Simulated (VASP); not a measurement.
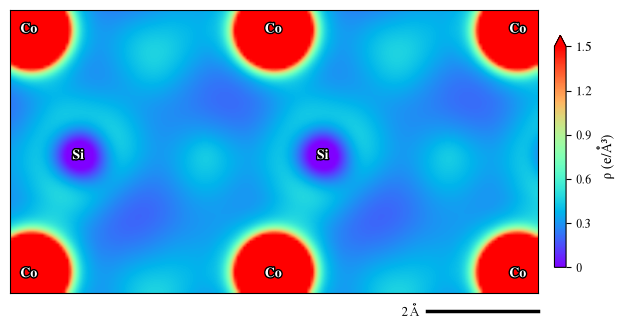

The picture shows: CoSi. Valence pseudo-density on the (100) plane of the conventional cell.

Space group P2₁3; spin-polarised.

Level of theory: VASP 6.6.1, Kohn-Sham DFT of a periodic cell, PBE, VASP PAW PBE potentials, recommended.

The density is the valence pseudo-density of a PAW calculation; it isn't the true density close to the nuclei.

Q: Read the bonding off the picture.

A: The section cuts through Co and Si sites. Atoms just off the plane (Si, 0.9 Å away) can leave unmarked features too. Co–Si (2.33 Å): ρ is about 0.47 e/Å³ halfway. Co–Si (2.47 Å): ρ is about 0.39 e/Å³ halfway. Between the atoms the lowest density in this plane is 0.2 e/Å³.

Run time: the PBE single point behind this (8 atoms in its input) took 4.7 min (wall time) on one MPI rank of AMD EPYC 7R13 (Zen 3). Command: `mpirun -np 1 vasp_std > vasp.out`. The host was shared with other jobs.
